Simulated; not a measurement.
System: CoO, space group I4/mmm (No. 139).

The given structure:
```
CELL_PARAMETERS angstrom
-1.50800 1.50800 2.10725
1.50800 -1.50800 2.10725
1.50800 1.50800 -2.10725
ATOMIC_POSITIONS crystal
Co 0.00000 0.00000 0.00000
O 0.50000 0.50000 0.00000
```

How it was computed, with an electronic-structure code: several magnetic starts of one crystal ranked at fixed atoms, signs over the magnetic atoms (u up, d down), a propagation vector with a half doubling the cell with reversed moments; plane-wave DFT of a periodic cell. Level: r2SCAN.

- cell charge: 0 e
- exact exchange fraction: 0
- potentials: PAW default
- wave cutoff: 500 eV
- k mesh: 16x16x16
- occupation rule: Gaussian
- occupation width: 0.02 eV

The k mesh is that of the cell as given; doubled cells use half as many points along the doubled vectors; key: 1 = non-magnetic; 2 = ferromagnetic; 3 = parallel large; 4 = antiferromagnetic doubled q=(0 0 1/2); 5 = antiferromagnetic doubled q=(1/2 1/2 1/2); 6 = parallel small.

Predict the energy above the lowest of each magnetic start.

Among these starts the lowest is no. 4; the next, no. 6, is 2 meV/atom higher. In rising order: no. 4 (0), no. 6 (2), no. 5 (11), no. 2 (34), no. 3 (34), no. 1 (478), in meV/atom. The largest site moment, in μB, is 0.000 for no. 1, 2.606 for no. 2, 2.606 for no. 3, 2.498 for no. 4, 2.485 for no. 5 and 2.568 for no. 6. The final order is non-magnetic for no. 1, ferromagnetic for no. 2, ferromagnetic for no. 3, antiferromagnetic for no. 4, antiferromagnetic for no. 5 and ferromagnetic for no. 6.

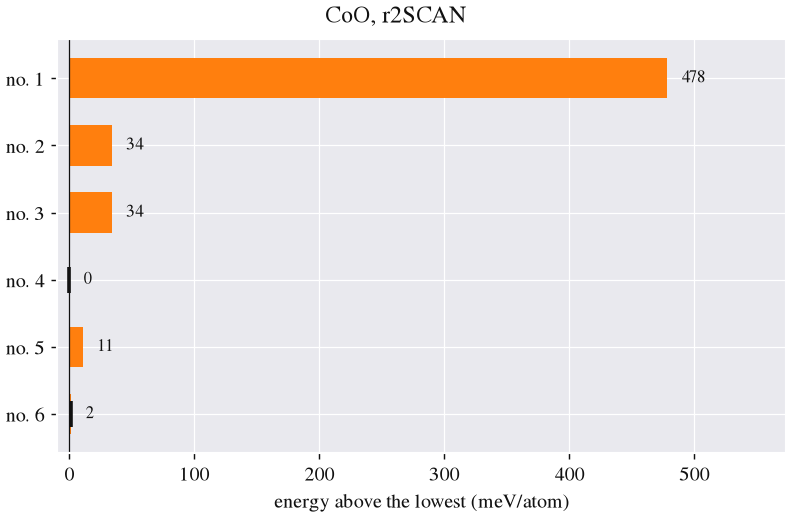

Limits of the calculation: not tested for a lower state; the state may not be the lowest.

Cost: 6 timed runs behind this (r2SCAN single point; inputs of 2 to 4 atoms) took 4.8 to 99 s of wall time each (median 26 s), on one thread of AMD EPYC 9R45 (Zen 5). Launch command: `dft run input.yaml --threads 1 --pin off --max-ram 2560MiB --backend cpu --events-out ev --progress --plain --runs-dir out`. The hosts were shared, so the times are rough. The program was a development build.
